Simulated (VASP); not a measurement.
# Electronic density of states of WP

WP, orthorhombic, space group Pnma (No. 62), a = 5.682 Å, b = 3.220 Å and c = 6.224 Å. Computed with PBEsol in VASP (7 × 12 × 7 k-points). The cell was relaxed with PBEsol. Zero is the Fermi level.

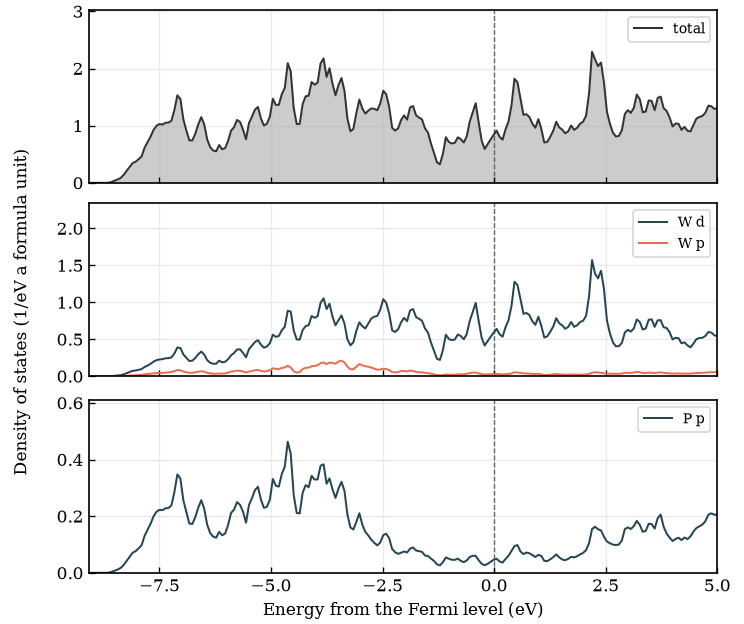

The density of states at the Fermi level is 0.85 per eV and formula unit; within 0.3 eV of it the states are mostly W d (about 70 %). From about −8.6 eV up to zero the filled states follow one another without a break and hold 9 electrons a formula unit; taken together they are mainly W d (about 45 %). The run's other 2 electrons a formula unit lie deeper. Shares are parts of the total, and like the curves by orbital they count only what lies inside spheres round the atoms. No spin–orbit coupling is included, which for W changes the states noticeably.

The run (VASP, SCF and DOS, PBEsol, PW, 8 atoms, k-mesh 7×12×7, cutoff 400 eV) took 48 s on 4 MPI ranks of Intel Xeon 6975P-C (Granite Rapids), shared host.
